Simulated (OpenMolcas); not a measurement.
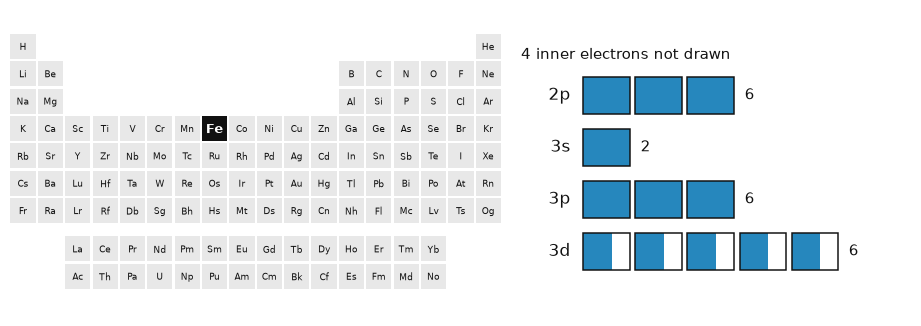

**Figure 1.** Left, the place of iron in the periodic table; right, the outer shells of the leading configuration of the lowest level: a box for each of the 2l + 1 orbitals, shaded by the share of the shell that is filled, with the electron count at the right.

**Multiconfigurational calculation for Fe²⁺ (part 1 of 2)**

System: Fe²⁺, among 6 point charges of −2.2 e at 1.83 Å, octahedron (Oh), whose field is part of the energies.
Method: state-averaged CASSCF, active space 6 electrons in the shell 3d, basis ANO-RCC-VDZP, DKH2 scalar Hamiltonian, spin-orbit coupling by RASSI with atomic mean-field integrals (OpenMolcas).

**Input file**
```
&GATEWAY
Coord
1

Fe 0.0 0.0 0.0
Basis=ANO-RCC-VDZP
Group=XYZ
NoMove
AngMom=0.0 0.0 0.0
AMFI
XField
3 Angstrom 0
1.830000 0.000000 0.000000 -2.200000
0.000000 1.830000 0.000000 -2.200000
0.000000 0.000000 1.830000 -2.200000
&SEWARD
&RASSCF
FileOrb=start.orb
Symmetry=1
Spin=5
nActEl=6 0 0
Inactive=3 6
Ras2=5 0
CIRoot=5 5 1
SDav=5
CIMx=300
Iter=120 100
PrWF=0.3
OrbListing=Nothing
MaxOrb=0
SupSym
1
10 4 5 6 7 8 11 12 13 14 15
0
LevShft=1.5
>>> COPY $Project.JobIph JOB001
&RASSCF
FileOrb=start.orb
Symmetry=1
Spin=3
nActEl=6 0 0
Inactive=3 6
Ras2=5 0
CIRoot=45 45 1
SDav=45
CIMx=300
Iter=120 100
PrWF=0.3
OrbListing=Nothing
MaxOrb=0
SupSym
1
10 4 5 6 7 8 11 12 13 14 15
0
>>> COPY $Project.JobIph JOB002
&RASSCF
FileOrb=start.orb
Symmetry=1
Spin=1
nActEl=6 0 0
Inactive=3 6
Ras2=5 0
CIRoot=50 50 1
SDav=50
CIMx=300
Iter=120 100
PrWF=0.3
OrbListing=Nothing
MaxOrb=0
SupSym
1
10 4 5 6 7 8 11 12 13 14 15
0
>>> COPY $Project.JobIph JOB003
&RASSI
NrOfJobIphs=3 5 45 50
1 2 3 4 5
1 2 3 4 5 6 7 8 9 10 11 12 13 14 15 16 17 18 19 20 21 22 23 24 25 26 27
28 29 30 31 32 33 34 35 36 37 38 39 40 41 42 43 44 45
1 2 3 4 5 6 7 8 9 10 11 12 13 14 15 16 17 18 19 20 21 22 23 24 25 26 27
28 29 30 31 32 33 34 35 36 37 38 39 40 41 42 43 44 45 46 47 48 49 50
IphNames
JOB001
JOB002
JOB003
EJob
SpinOrbit
DIPRint=1.0
SOCoupling=1000.0
Subsets=2
Property=9
'ANGMOM' 1 'ANGMOM' 2 'ANGMOM' 3 'MLTPL  1' 1 'MLTPL  1' 2 'MLTPL  1' 3
'AMFI' 1 'AMFI' 2 'AMFI' 3
SOProperty=3
'ANGMOM' 1 'ANGMOM' 2 'ANGMOM' 3
```

The file start.orb holds starting orbitals from an earlier step. A driver script formed the levels outside the program, from RASSI's spin-orbit matrix and the active-space energies, averaged over the components of each term or state.

Launched with:
```bash
OMP_NUM_THREADS=1 MOLCAS_MEM=1689 MOLCAS_PROJECT=a pymolcas a.inp > a.log  # once for each step of the input, in one work folder
```

**The program's output (extracts)**
```
--- SEWARD ---
Basis set label: FE.ANO-RCC...5S4P2D1F.

      Electronic valence basis set:
      ------------------
      Associated Effective Charge  26.000000 au
      Associated Actual Charge     26.000000 au
      Nuclear Model: Point charge

      Shell  nPrim  nBasis  Cartesian Spherical Contaminant
         s      21       5        X
         p      15       4        X
         d      10       2                 X
         f       6       1                 X
                  Relativistic Douglas-Kroll-Hess integrals:
                    - DKH order of Hamiltonian: 2
                    - DKH order of Properties : 0
                  Atomic mean-field integrals
--- RASSCF ---
Wave function specifications:
      -----------------------------

      Number of closed shell electrons          18
      Number of electrons in active shells       6
      Max number of holes in RAS1 space          0
      Max nr of electrons in RAS3 space          0
      Number of inactive orbitals                9
      Number of active orbitals                  5
      Number of secondary orbitals              20
      Spin quantum number                      2.0
      State symmetry                             1
Orbital specifications:
      -----------------------

      Symmetry species                           1   2
                                                ag  au
      Frozen orbitals                            0   0
      Inactive orbitals                          3   6
      Active orbitals                            5   0
      RAS1 orbitals                              0   0
      RAS2 orbitals                              5   0
      RAS3 orbitals                              0   0
      Secondary orbitals                         7  13
      Deleted orbitals                           0   0
      Number of basis functions                 15  19
      Number of CSFs                             5
      Number of root(s) required                 5
      Iter CI   SX   CI       RASSCF       Energy    max ROT     max BLB   max BLB  Level Ln srch  Step   QN
          iter iter root      energy       change     param      element    value   shift minimum  type update
 Nr of preliminary CI iterations:   1
      Total energies have been shifted. Add                -1000.00 au
        1   1    6    0  -278.13652883    0.00E+00  -8.79E-02    6  13 1  1.92E-01*  0.40   0.00    SX    NO
        2   1    6    0  -278.16781756   -3.13E-02*  3.59E-02    5  11 2  1.17E-01*  0.49   0.00    SX    NO
        3   1    6    0  -278.17524273   -7.43E-03* -2.01E-02    4  10 2 -4.86E-02*  0.43   0.00    SX    NO
        4   1    5    0  -278.17697868   -1.74E-03*  1.01E-02    5  11 2  2.89E-02*  0.46   0.00    SX    NO
        5   1    5    0  -278.17746718   -4.89E-04* -3.30E-03    6  12 2 -1.56E-02*  0.44   0.67    QN   YES
        6   1    4    0  -278.17764972   -1.83E-04* -8.48E-04    8  15 1  1.68E-03*  0.45   1.06    QN   YES
        7   1    4    0  -278.17765474   -5.02E-06* -4.23E-04    8  15 1  4.43E-04*  0.45   1.50    LS   YES
        8   1    4    0  -278.17765537   -6.26E-07*  1.29E-04    6  12 2  3.73E-04*  0.45   1.00    QN   YES
        9   1    4    0  -278.17765553   -1.60E-07*  1.41E-05    4  11 1 -2.87E-05   0.45   1.09    QN   YES
       10   1    3    0  -278.17765553   -1.43E-09   7.75E-07    5  11 2 -5.09E-06   0.45   1.04    QN   YES
      Convergence after 10 iterations
       11   1    3    0  -278.17765553   -2.18E-11   7.75E-07    5  11 2 -1.49E-06   0.45   1.04    QN   YES
      Natural orbitals and occupation numbers for root  1
      sym 1:   1.000000   1.000000   1.000000   2.000000   1.000000
      Natural orbitals and occupation numbers for root  2
      sym 1:   1.000000   2.000000   1.000000   1.000000   1.000000
      Natural orbitals and occupation numbers for root  3
      sym 1:   2.000000   1.000000   1.000000   1.000000   1.000000
::    RASSCF root number  1 Total energy:  -1278.19731589
::    RASSCF root number  2 Total energy:  -1278.19731589
::    RASSCF root number  3 Total energy:  -1278.19731589
::    RASSCF root number  4 Total energy:  -1278.14816499
::    RASSCF root number  5 Total energy:  -1278.14816499
--- RASSCF ---
Wave function specifications:
      -----------------------------

      Number of closed shell electrons          18
      Number of electrons in active shells       6
      Max number of holes in RAS1 space          0
      Max nr of electrons in RAS3 space          0
      Number of inactive orbitals                9
      Number of active orbitals                  5
      Number of secondary orbitals              20
      Spin quantum number                      1.0
      State symmetry                             1
Orbital specifications:
      -----------------------

      Symmetry species                           1   2
                                                ag  au
      Frozen orbitals                            0   0
      Inactive orbitals                          3   6
      Active orbitals                            5   0
      RAS1 orbitals                              0   0
      RAS2 orbitals                              5   0
      RAS3 orbitals                              0   0
      Secondary orbitals                         7  13
      Deleted orbitals                           0   0
      Number of basis functions                 15  19
      Number of CSFs                            45
      Number of root(s) required                45
      Iter CI   SX   CI       RASSCF       Energy    max ROT     max BLB   max BLB  Level Ln srch  Step   QN
          iter iter root      energy       change     param      element    value   shift minimum  type update
 Nr of preliminary CI iterations:   1
      Total energies have been shifted. Add                -1000.00 au
        1   1    4    0  -278.02446209    0.00E+00  -1.39E-02    8  15 1 -2.12E-02*  0.00   0.00    SX    NO
        2   1    6    0  -278.02475758   -2.95E-04* -1.18E-02    6  10 2 -2.71E-02*  0.00   0.00    SX    NO
        3   1    5    0  -278.02475089    6.70E-06* -1.24E-02    6  10 2  2.35E-02*  0.00   0.00    SX    NO
        4   1    6    0  -278.02471531    3.56E-05*  1.26E-02    6  10 2 -2.48E-02*  0.00   0.00    SX    NO
        5   1    5    0  -278.02469963    1.57E-05*  8.72E-03    6  10 2  2.51E-02*  0.00   0.50    SX   YES
        6   1    5    0  -278.02522809   -5.28E-04* -2.31E-03    6  10 2 -9.15E-03*  0.00   0.73    QN   YES
        7   1    4    0  -278.02531122   -8.31E-05* -5.28E-05    6  10 2 -1.39E-04*  0.00   1.02    QN   YES
        8   1    3    0  -278.02531125   -3.26E-08* -1.07E-06    6  10 2  6.80E-06   0.00   1.00    QN   YES
        9   1    2    0  -278.02531125   -2.71E-11   2.32E-07    6  10 2  1.13E-06   0.00   1.21    QN   YES
      Convergence after  9 iterations
       10   1    2    0  -278.02531125   -2.27E-13   2.32E-07    6   7 2  4.65E-08   0.00   1.21    QN   YES
      Natural orbitals and occupation numbers for root  1
      sym 1:   1.928482   1.707625   0.789917   1.261284   0.312694
      Natural orbitals and occupation numbers for root  2
      sym 1:   1.706880   1.928492   0.789113   1.262033   0.313483
      Natural orbitals and occupation numbers for root  3
      sym 1:   0.073319   1.925337   1.045940   1.922964   1.032441
::    RASSCF root number  1 Total energy:  -1278.12082643
::    RASSCF root number  2 Total energy:  -1278.12082643
::    RASSCF root number  3 Total energy:  -1278.12082643
::    RASSCF root number  4 Total energy:  -1278.10490718
::    RASSCF root number  5 Total energy:  -1278.10490718
::    RASSCF root number  6 Total energy:  -1278.10490718
::    RASSCF root number  7 Total energy:  -1278.09117138
::    RASSCF root number  8 Total energy:  -1278.09117138
::    RASSCF root number  9 Total energy:  -1278.09117138
::    RASSCF root number 10 Total energy:  -1278.07843270
::    RASSCF root number 11 Total energy:  -1278.07843270
::    RASSCF root number 12 Total energy:  -1278.07789765
::    RASSCF root number 13 Total energy:  -1278.07789765
::    RASSCF root number 14 Total energy:  -1278.07789765
::    RASSCF root number 15 Total energy:  -1278.07247025
::    RASSCF root number 16 Total energy:  -1278.07247025
::    RASSCF root number 17 Total energy:  -1278.07247025
::    RASSCF root number 18 Total energy:  -1278.05306870
::    RASSCF root number 19 Total energy:  -1278.05306870
::    RASSCF root number 20 Total energy:  -1278.05306870
::    RASSCF root number 21 Total energy:  -1278.05291210
::    RASSCF root number 22 Total energy:  -1278.04554991
::    RASSCF root number 23 Total energy:  -1278.04554991
::    RASSCF root number 24 Total energy:  -1278.04554991
::    RASSCF root number 25 Total energy:  -1278.04014001
::    RASSCF root number 26 Total energy:  -1278.04014001
::    RASSCF root number 27 Total energy:  -1278.02871801
::    RASSCF root number 28 Total energy:  -1278.02008286
::    RASSCF root number 29 Total energy:  -1278.02008286
::    RASSCF root number 30 Total energy:  -1278.02008286
--- RASSCF ---
Wave function specifications:
      -----------------------------

      Number of closed shell electrons          18
      Number of electrons in active shells       6
      Max number of holes in RAS1 space          0
      Max nr of electrons in RAS3 space          0
      Number of inactive orbitals                9
      Number of active orbitals                  5
      Number of secondary orbitals              20
      Spin quantum number                      0.0
      State symmetry                             1
Orbital specifications:
      -----------------------

      Symmetry species                           1   2
                                                ag  au
      Frozen orbitals                            0   0
      Inactive orbitals                          3   6
      Active orbitals                            5   0
      RAS1 orbitals                              0   0
      RAS2 orbitals                              5   0
      RAS3 orbitals                              0   0
      Secondary orbitals                         7  13
      Deleted orbitals                           0   0
      Number of basis functions                 15  19
      Number of CSFs                            50
      Number of root(s) required                50
      Iter CI   SX   CI       RASSCF       Energy    max ROT     max BLB   max BLB  Level Ln srch  Step   QN
          iter iter root      energy       change     param      element    value   shift minimum  type update
 Nr of preliminary CI iterations:   1
      Total energies have been shifted. Add                -1000.00 au
        1   1    4    0  -277.94956146    0.00E+00   6.54E-03    7  14 1 -8.54E-03*  0.00   0.00    SX    NO
        2   1    5    0  -277.94963385   -7.24E-05* -5.65E-03    6  10 2 -1.23E-02*  0.00   0.00    SX    NO
        3   1    5    0  -277.94962928    4.57E-06*  5.99E-03    6  10 2  1.07E-02*  0.00   0.00    SX    NO
        4   1    5    0  -277.94961984    9.44E-06* -6.13E-03    6  10 2 -1.13E-02*  0.00   0.00    SX    NO
        5   1    5    0  -277.94961248    7.36E-06* -4.33E-03    6  10 2  1.16E-02*  0.00   0.49    SX   YES
        6   1    5    0  -277.94974613   -1.34E-04* -1.22E-03    6  10 2 -4.56E-03*  0.00   0.72    QN   YES
        7   1    4    0  -277.94977092   -2.48E-05* -1.45E-05    6  10 2 -3.82E-05   0.00   1.01    QN   YES
        8   1    3    0  -277.94977092   -2.74E-09   2.89E-07    6  10 2  1.52E-06   0.00   1.00    QN   YES
      Convergence after  8 iterations
        9   1    3    0  -277.94977092   -1.36E-12   2.89E-07    6  10 2  2.57E-07   0.00   1.00    QN   YES
      Natural orbitals and occupation numbers for root  1
      sym 1:   0.079777   1.946815   0.079777   1.946815   1.946815
      Natural orbitals and occupation numbers for root  2
      sym 1:   0.076217   1.955312   0.993418   1.963591   1.011463
      Natural orbitals and occupation numbers for root  3
      sym 1:   1.839036   1.963764   0.187800   0.881313   1.128087
::    RASSCF root number  1 Total energy:  -1278.10086078
::    RASSCF root number  2 Total energy:  -1278.07541918
::    RASSCF root number  3 Total energy:  -1278.07541918
::    RASSCF root number  4 Total energy:  -1278.07541918
::    RASSCF root number  5 Total energy:  -1278.04977071
::    RASSCF root number  6 Total energy:  -1278.04977071
::    RASSCF root number  7 Total energy:  -1278.04977071
::    RASSCF root number  8 Total energy:  -1278.03745188
::    RASSCF root number  9 Total energy:  -1278.03745188
::    RASSCF root number 10 Total energy:  -1278.03333810
::    RASSCF root number 11 Total energy:  -1278.02398446
::    RASSCF root number 12 Total energy:  -1278.02398446
::    RASSCF root number 13 Total energy:  -1278.02398446
::    RASSCF root number 14 Total energy:  -1278.01960049
::    RASSCF root number 15 Total energy:  -1278.01960049
::    RASSCF root number 16 Total energy:  -1278.01960049
::    RASSCF root number 17 Total energy:  -1278.01744483
::    RASSCF root number 18 Total energy:  -1277.99803200
::    RASSCF root number 19 Total energy:  -1277.99803200
::    RASSCF root number 20 Total energy:  -1277.99641101
::    RASSCF root number 21 Total energy:  -1277.99641101
::    RASSCF root number 22 Total energy:  -1277.99641101
::    RASSCF root number 23 Total energy:  -1277.99077098
::    RASSCF root number 24 Total energy:  -1277.99077098
::    RASSCF root number 25 Total energy:  -1277.99077098
::    RASSCF root number 26 Total energy:  -1277.97363602
::    RASSCF root number 27 Total energy:  -1277.95923308
::    RASSCF root number 28 Total energy:  -1277.95923308
::    RASSCF root number 29 Total energy:  -1277.95570735
::    RASSCF root number 30 Total energy:  -1277.94503102
```

(Continued in part 2.) Outcome of the run: converged.

Time and hardware: a run of the OpenMolcas calculation behind this took 36 s (wall time) on one thread of Arm Neoverse V1. The host was shared with other jobs, which can slow a run.
